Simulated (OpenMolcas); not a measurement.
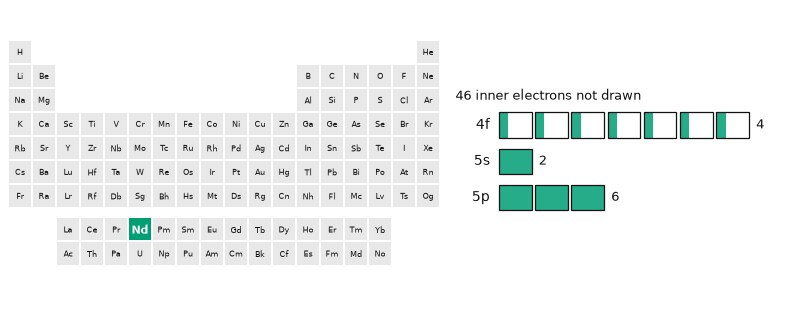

Left, the place of neodymium in the periodic table; right, the outer shells of the leading configuration of the lowest level: a box for each of the 2l + 1 orbitals, shaded by the share of the shell that is filled, with the electron count at the right.

# Multiconfigurational calculation: Nd²⁺ (part 1 of 2)

System: Nd²⁺, among 4 point charges of −2 e at 2.21 Å, tetrahedron (Td), whose field is part of the energies.
Method: state-averaged CASSCF, active space 4 electrons in the shell 4f, basis ANO-RCC-VDZP, DKH2 scalar Hamiltonian, spin-orbit coupling by RASSI with atomic mean-field integrals (OpenMolcas).

Summary:

- outcome: converged
- energy of the lowest spin-free term: −9619.32600 hartree
- energy of the lowest spin-orbit level: −9619.34092 hartree
- largest spread among components of a term: 0.3 cm⁻¹
- hardware: 1 CPU thread, shared host
- wall time: 58 s

Remarks:

Without dynamic correlation the splittings between terms come out too large, often by 20 to 50 %. Limits: high states of lower spin left out of the spin-orbit mixing; point charges have no covalency; spin-free states above about 35,000 cm⁻¹ are left out of the spin-orbit step.

The input:
```
&GATEWAY
Coord
1

Nd 0.0 0.0 0.0
Basis=ANO-RCC-VDZP
Group=NoSym
NoMove
AngMom=0.0 0.0 0.0
AMFI
XField
4 Angstrom 0
1.275944 1.275944 1.275944 -2.000000
1.275944 -1.275944 -1.275944 -2.000000
-1.275944 1.275944 -1.275944 -2.000000
-1.275944 -1.275944 1.275944 -2.000000
&SEWARD
&RASSCF
FileOrb=start.orb
Symmetry=1
Spin=5
nActEl=4 0 0
Inactive=27
Ras2=7
CIRoot=35 35 1
SDav=35
CIMx=300
Iter=120 100
PrWF=0.3
OrbListing=Nothing
MaxOrb=0
SupSym
1
14 28 29 30 31 32 33 34 53 54 55 56 57 58 59
>>> COPY $Project.JobIph JOB001
&RASSCF
FileOrb=start.orb
Symmetry=1
Spin=3
nActEl=4 0 0
Inactive=27
Ras2=7
CIRoot=162 162 1
SDav=210
CIMx=300
Iter=120 100
PrWF=0.3
OrbListing=Nothing
MaxOrb=0
CIOnly
SupSym
1
14 28 29 30 31 32 33 34 53 54 55 56 57 58 59
>>> COPY $Project.JobIph JOB002
&RASSCF
FileOrb=start.orb
Symmetry=1
Spin=1
nActEl=4 0 0
Inactive=27
Ras2=7
CIRoot=162 162 1
SDav=196
CIMx=300
Iter=120 100
PrWF=0.3
OrbListing=Nothing
MaxOrb=0
CIOnly
SupSym
1
14 28 29 30 31 32 33 34 53 54 55 56 57 58 59
>>> COPY $Project.JobIph JOB003
&RASSI
NrOfJobIphs=3 33 106 31
1 2 3 4 5 6 7 8 9 10 11 12 13 14 15 16 17 18 19 20 21 22 23 24 25 26 27
28 29 30 31 32 33
1 2 3 4 5 6 7 8 9 10 11 12 13 14 15 16 17 18 19 20 21 22 23 24 25 26 27
28 29 30 31 32 33 34 35 36 37 38 39 40 41 42 43 44 45 46 47 48 49 50 51
52 53 54 55 56 57 58 59 60 61 62 63 64 65 66 67 68 69 70 71 72 73 74 75
76 77 78 79 80 81 82 83 84 85 86 87 88 89 90 91 92 93 94 95 96 97 98 99
100 101 102 103 104 105 106
1 2 3 4 5 6 7 8 9 10 11 12 13 14 15 16 17 18 19 20 21 22 23 24 25 26 27
28 29 30 31
IphNames
JOB001
JOB002
JOB003
EJob
SpinOrbit
DIPRint=1.0
SOCoupling=1000.0
Subsets=2
Property=9
'ANGMOM' 1 'ANGMOM' 2 'ANGMOM' 3 'MLTPL  1' 1 'MLTPL  1' 2 'MLTPL  1' 3
'AMFI' 1 'AMFI' 2 'AMFI' 3
SOProperty=3
'ANGMOM' 1 'ANGMOM' 2 'ANGMOM' 3
```

The file start.orb holds starting orbitals from an earlier step. A driver script formed the levels outside the program, from RASSI's spin-orbit matrix and the active-space energies, averaged over the components of each term or state.

Output (extracts):
```
--- SEWARD ---
Basis set label: ND.ANO-RCC...7S6P4D2F1G.

      Electronic valence basis set:
      ------------------
      Associated Effective Charge  60.000000 au
      Associated Actual Charge     60.000000 au
      Nuclear Model: Point charge

      Shell  nPrim  nBasis  Cartesian Spherical Contaminant
         s      25       7        X
         p      22       6        X
         d      15       4                 X
         f      11       2                 X
         g       4       1                 X
                  Relativistic Douglas-Kroll-Hess integrals:
                    - DKH order of Hamiltonian: 2
                    - DKH order of Properties : 0
                  Atomic mean-field integrals
--- RASSCF ---
Wave function specifications:
      -----------------------------

      Number of closed shell electrons          54
      Number of electrons in active shells       4
      Max number of holes in RAS1 space          0
      Max nr of electrons in RAS3 space          0
      Number of inactive orbitals               27
      Number of active orbitals                  7
      Number of secondary orbitals              34
      Spin quantum number                      2.0
      State symmetry                             1
Orbital specifications:
      -----------------------

      Symmetry species                           1
                                                 a
      Frozen orbitals                            0
      Inactive orbitals                         27
      Active orbitals                            7
      RAS1 orbitals                              0
      RAS2 orbitals                              7
      RAS3 orbitals                              0
      Secondary orbitals                        34
      Deleted orbitals                           0
      Number of basis functions                 68
      Number of CSFs                            35
      Number of root(s) required                35
      Iter CI   SX   CI       RASSCF       Energy    max ROT     max BLB   max BLB  Level Ln srch  Step   QN
          iter iter root      energy       change     param      element    value   shift minimum  type update
 Nr of preliminary CI iterations:   1
      Total energies have been shifted. Add                -9000.00 au
        1   1    8    0  -619.23227082    0.00E+00  -5.92E-02   25  44 1  9.51E-02*  0.00   0.00    SX    NO
        2   1    8    0  -619.25219139   -1.99E-02*  5.20E-02   22  51 1 -5.44E-02*  0.00   0.00    SX    NO
        3   1    8    0  -619.25563894   -3.45E-03* -4.94E-02   23  52 1  4.94E-02*  0.00   0.00    SX    NO
        4   1    8    0  -619.25570436   -6.54E-05* -4.80E-02   20  49 1 -4.85E-02*  0.00   0.00    SX    NO
        5   1    8    0  -619.25693739   -1.23E-03* -2.05E-02   22  51 1  4.60E-02*  0.00   0.52    LS   YES
        6   1    7    0  -619.26348042   -6.54E-03*  1.93E-03   23  52 1  6.00E-03*  0.00   1.12    QN   YES
        7   1    7    0  -619.26358068   -1.00E-04* -4.87E-04   27  43 1  1.06E-03*  0.00   1.09    QN   YES
        8   1    6    0  -619.26358292   -2.24E-06*  1.80E-04   27  43 1  2.99E-04*  0.00   1.28    QN   YES
        9   1    5    0  -619.26358311   -1.96E-07* -8.56E-06   22  51 1 -2.64E-05   0.00   1.07    QN   YES
       10   1    4    0  -619.26358311   -2.11E-09  -6.61E-07   19  48 1 -2.32E-06   0.00   1.07    QN   YES
      Convergence after 10 iterations
       11   1    4    0  -619.26358311   -3.46E-11  -6.61E-07   25  49 1 -1.40E-07   0.00   1.07    QN   YES
      Natural orbitals and occupation numbers for root  1
      sym 1:   0.969741   0.095802   0.918849   0.326610   0.677646   0.736757   0.274595
      Natural orbitals and occupation numbers for root  2
      sym 1:   0.708944   0.099765   0.304161   0.764540   0.899036   0.954045   0.269508
      Natural orbitals and occupation numbers for root  3
      sym 1:   0.870359   0.115826   0.802511   0.270719   0.922922   0.757869   0.259793
::    RASSCF root number  1 Total energy:  -9619.32599508
::    RASSCF root number  2 Total energy:  -9619.32599508
::    RASSCF root number  3 Total energy:  -9619.32599508
::    RASSCF root number  4 Total energy:  -9619.32595578
::    RASSCF root number  5 Total energy:  -9619.32595578
::    RASSCF root number  6 Total energy:  -9619.32362879
::    RASSCF root number  7 Total energy:  -9619.32362879
::    RASSCF root number  8 Total energy:  -9619.32362879
::    RASSCF root number  9 Total energy:  -9619.32349195
::    RASSCF root number 10 Total energy:  -9619.32349195
::    RASSCF root number 11 Total energy:  -9619.32349195
::    RASSCF root number 12 Total energy:  -9619.32345727
::    RASSCF root number 13 Total energy:  -9619.32311901
::    RASSCF root number 14 Total energy:  -9619.26429183
::    RASSCF root number 15 Total energy:  -9619.26429183
::    RASSCF root number 16 Total energy:  -9619.26429183
::    RASSCF root number 17 Total energy:  -9619.26375040
::    RASSCF root number 18 Total energy:  -9619.26365797
::    RASSCF root number 19 Total energy:  -9619.26365797
::    RASSCF root number 20 Total energy:  -9619.26365797
::    RASSCF root number 21 Total energy:  -9619.26128365
::    RASSCF root number 22 Total energy:  -9619.23134449
::    RASSCF root number 23 Total energy:  -9619.23134449
::    RASSCF root number 24 Total energy:  -9619.23134449
::    RASSCF root number 25 Total energy:  -9619.22778164
::    RASSCF root number 26 Total energy:  -9619.22778164
::    RASSCF root number 27 Total energy:  -9619.22744365
::    RASSCF root number 28 Total energy:  -9619.22744365
::    RASSCF root number 29 Total energy:  -9619.22744365
::    RASSCF root number 30 Total energy:  -9619.22691515
--- RASSCF ---
Wave function specifications:
      -----------------------------

      Number of closed shell electrons          54
      Number of electrons in active shells       4
      Max number of holes in RAS1 space          0
      Max nr of electrons in RAS3 space          0
      Number of inactive orbitals               27
      Number of active orbitals                  7
      Number of secondary orbitals              34
      Spin quantum number                      1.0
      State symmetry                             1
Orbital specifications:
      -----------------------

      Symmetry species                           1
                                                 a
      Frozen orbitals                            0
      Inactive orbitals                         27
      Active orbitals                            7
      RAS1 orbitals                              0
      RAS2 orbitals                              7
      RAS3 orbitals                              0
      Secondary orbitals                        34
      Deleted orbitals                           0
      Number of basis functions                 68
      Number of CSFs                           210
      Number of root(s) required               162
      Iter CI   SX   CI       RASSCF       Energy    max ROT     max BLB   max BLB  Level Ln srch  Step   QN
          iter iter root      energy       change     param      element    value   shift minimum  type update
 Nr of preliminary CI iterations:   1
        1   1    0    0 -9619.18144558    0.00E+00   0.00E+00   31  56 1 -7.26E-03*  0.00   0.00    SX    NO
      Natural orbitals and occupation numbers for root  1
      sym 1:   0.581283   0.521330   0.596128   0.533473   0.592693   0.571306   0.603787
      Natural orbitals and occupation numbers for root  2
      sym 1:   0.583593   0.521330   0.558109   0.612531   0.577209   0.601803   0.545424
      Natural orbitals and occupation numbers for root  3
      sym 1:   0.607674   0.515925   0.601268   0.554927   0.580291   0.578563   0.561352
::    RASSCF root number  1 Total energy:  -9619.25259035
::    RASSCF root number  2 Total energy:  -9619.25259035
::    RASSCF root number  3 Total energy:  -9619.25258588
::    RASSCF root number  4 Total energy:  -9619.25258588
::    RASSCF root number  5 Total energy:  -9619.25258588
::    RASSCF root number  6 Total energy:  -9619.25258352
::    RASSCF root number  7 Total energy:  -9619.25258352
::    RASSCF root number  8 Total energy:  -9619.25258352
::    RASSCF root number  9 Total energy:  -9619.25257035
::    RASSCF root number 10 Total energy:  -9619.25256921
::    RASSCF root number 11 Total energy:  -9619.25256921
::    RASSCF root number 12 Total energy:  -9619.25256921
::    RASSCF root number 13 Total energy:  -9619.25248586
::    RASSCF root number 14 Total energy:  -9619.25248586
::    RASSCF root number 15 Total energy:  -9619.25248586
::    RASSCF root number 16 Total energy:  -9619.23394716
::    RASSCF root number 17 Total energy:  -9619.23394716
::    RASSCF root number 18 Total energy:  -9619.23394716
::    RASSCF root number 19 Total energy:  -9619.23285872
::    RASSCF root number 20 Total energy:  -9619.23285872
::    RASSCF root number 21 Total energy:  -9619.23285872
::    RASSCF root number 22 Total energy:  -9619.23204345
::    RASSCF root number 23 Total energy:  -9619.23204345
::    RASSCF root number 24 Total energy:  -9619.23132713
::    RASSCF root number 25 Total energy:  -9619.23132713
::    RASSCF root number 26 Total energy:  -9619.23132713
::    RASSCF root number 27 Total energy:  -9619.22631794
::    RASSCF root number 28 Total energy:  -9619.22544481
::    RASSCF root number 29 Total energy:  -9619.22544481
::    RASSCF root number 30 Total energy:  -9619.22544481
--- RASSCF ---
Wave function specifications:
      -----------------------------

      Number of closed shell electrons          54
      Number of electrons in active shells       4
      Max number of holes in RAS1 space          0
      Max nr of electrons in RAS3 space          0
      Number of inactive orbitals               27
      Number of active orbitals                  7
      Number of secondary orbitals              34
      Spin quantum number                      0.0
      State symmetry                             1
Orbital specifications:
      -----------------------

      Symmetry species                           1
                                                 a
      Frozen orbitals                            0
      Inactive orbitals                         27
      Active orbitals                            7
      RAS1 orbitals                              0
      RAS2 orbitals                              7
      RAS3 orbitals                              0
      Secondary orbitals                        34
      Deleted orbitals                           0
      Number of basis functions                 68
      Number of CSFs                           196
      Number of root(s) required               162
      Iter CI   SX   CI       RASSCF       Energy    max ROT     max BLB   max BLB  Level Ln srch  Step   QN
          iter iter root      energy       change     param      element    value   shift minimum  type update
 Nr of preliminary CI iterations:   1
        1   1    0    0 -9619.12035730    0.00E+00   0.00E+00   31  56 1 -1.24E-02*  0.00   0.00    SX    NO
      Natural orbitals and occupation numbers for root  1
      sym 1:   0.444843   0.256265   0.792007   0.266814   0.889608   0.700911   0.649551
      Natural orbitals and occupation numbers for root  2
      sym 1:   0.799369   0.256265   0.459605   0.641903   0.697120   0.886195   0.259544
      Natural orbitals and occupation numbers for root  3
      sym 1:   0.857425   0.213424   0.262386   0.593065   0.718288   0.844763   0.510649
::    RASSCF root number  1 Total energy:  -9619.20941362
::    RASSCF root number  2 Total energy:  -9619.20941362
::    RASSCF root number  3 Total energy:  -9619.20938458
::    RASSCF root number  4 Total energy:  -9619.20938458
::    RASSCF root number  5 Total energy:  -9619.20938458
::    RASSCF root number  6 Total energy:  -9619.20885659
::    RASSCF root number  7 Total energy:  -9619.20885659
::    RASSCF root number  8 Total energy:  -9619.20885659
::    RASSCF root number  9 Total energy:  -9619.20831775
::    RASSCF root number 10 Total energy:  -9619.20816234
::    RASSCF root number 11 Total energy:  -9619.20816234
::    RASSCF root number 12 Total energy:  -9619.20816234
::    RASSCF root number 13 Total energy:  -9619.20803980
::    RASSCF root number 14 Total energy:  -9619.20803980
::    RASSCF root number 15 Total energy:  -9619.20752535
::    RASSCF root number 16 Total energy:  -9619.20752535
::    RASSCF root number 17 Total energy:  -9619.20752535
::    RASSCF root number 18 Total energy:  -9619.19598447
::    RASSCF root number 19 Total energy:  -9619.19598447
::    RASSCF root number 20 Total energy:  -9619.19598447
::    RASSCF root number 21 Total energy:  -9619.19465553
::    RASSCF root number 22 Total energy:  -9619.19465553
::    RASSCF root number 23 Total energy:  -9619.18754944
::    RASSCF root number 24 Total energy:  -9619.18658930
::    RASSCF root number 25 Total energy:  -9619.18658930
::    RASSCF root number 26 Total energy:  -9619.18658930
::    RASSCF root number 27 Total energy:  -9619.18589570
::    RASSCF root number 28 Total energy:  -9619.18589570
::    RASSCF root number 29 Total energy:  -9619.18221165
::    RASSCF root number 30 Total energy:  -9619.18221165
```

(Continued in part 2.)
